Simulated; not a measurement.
# How the magnetic order of Fe₃Si melts

Fe₃Si in the tetragonal space group P4/mmm; a = 2.836 Å and c = 5.507 Å. Classical Heisenberg spins (768 of them), simulated by Monte Carlo with exchange couplings computed with PBEsol.

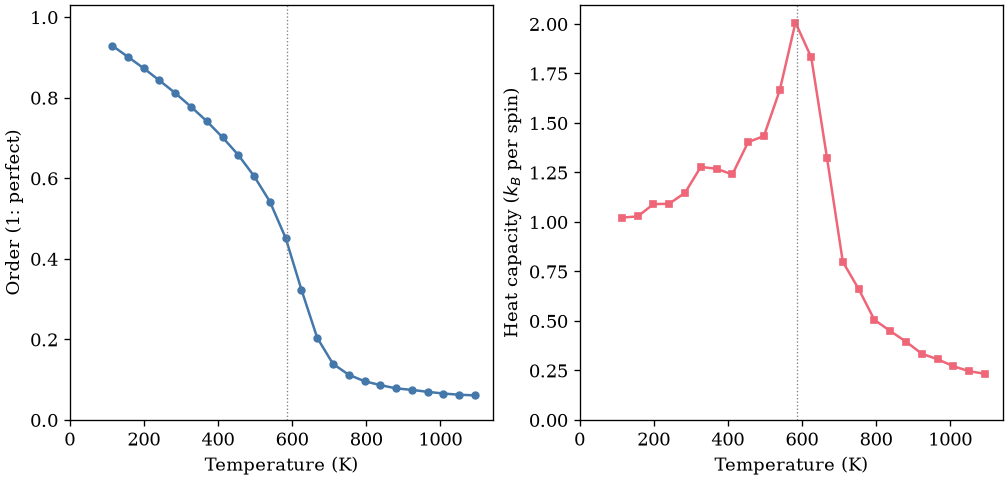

The heat capacity peaks near 586 K, where the antiferromagnetic order breaks down; the grid of temperatures makes this uncertain by some 43 K. Mean-field theory with the same couplings puts the transition at 932 K, about 60 % higher, because it leaves out the fluctuations of neighbouring spins. Couplings and temperature belong to the order that was computed; the real material may order differently. Above the peak a little order remains because the simulated piece of crystal is finite, and the scatter of the points is statistical. Towards low temperature the heat capacity tends to one k_B per spin, not to zero: the spins are classical vectors.

The run says nothing on whether this crystal structure is the stable one.

Run time: 18 min on 4 threads of Arm Neoverse V1, shared host (SCF, exchange couplings and bands, from a saved state, PBEsol, spin-polarised, Fe3Si, 8 atoms, k-mesh 12×12×3, cutoff 420 eV). The earlier runs whose files it reads are not counted.
